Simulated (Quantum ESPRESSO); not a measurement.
# Infrared spectrum of LiH from first principles

LiH (space group Fm3̄m, No. 225), a = 3.910 Å. The modes were computed with LDA in Quantum ESPRESSO (a plane-wave cutoff of 1007 eV and 8 × 8 × 8 k-points), at the computed lattice constants. Each line is drawn with a width of 10 cm⁻¹, chosen for the plot; the lines are those of transverse modes, and the longitudinal ones of polar modes lie higher.

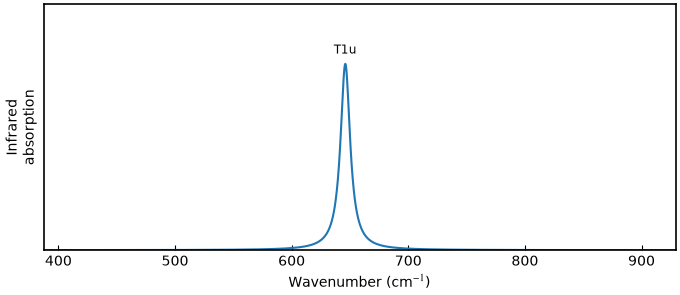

With two atoms in the primitive cell there are 3 optical modes. The two transverse ones lie at 646.0 cm⁻¹; the longitudinal one is lifted by its electric field.

Wall times in the study that this comes from, which may hold more runs than are used here (LDA, LiH, 2 atoms, k-mesh 8×8×8, cutoff 74 Ry), on shared hosts:

| program | run | hardware | wall time |
| --- | --- | --- | --- |
| Quantum ESPRESSO's pw.x | SCF | 4 MPI ranks of Intel Xeon at 2.50GHz (Skylake/Cascade Lake) | 4.4 s |
| Quantum ESPRESSO's ph.x | phonons by linear response | 4 MPI ranks of Intel Xeon at 2.50GHz (Skylake/Cascade Lake) | 28 s |
| Quantum ESPRESSO's dynmat.x | zone-centre modes, IR and Raman | 1 thread of Intel Xeon at 2.50GHz (Skylake/Cascade Lake) | 1 s |

Each time is that of one step. Some steps read the files of earlier runs, which need not all be listed here.

[This study's Quantum ESPRESSO runs used version 7.5.]
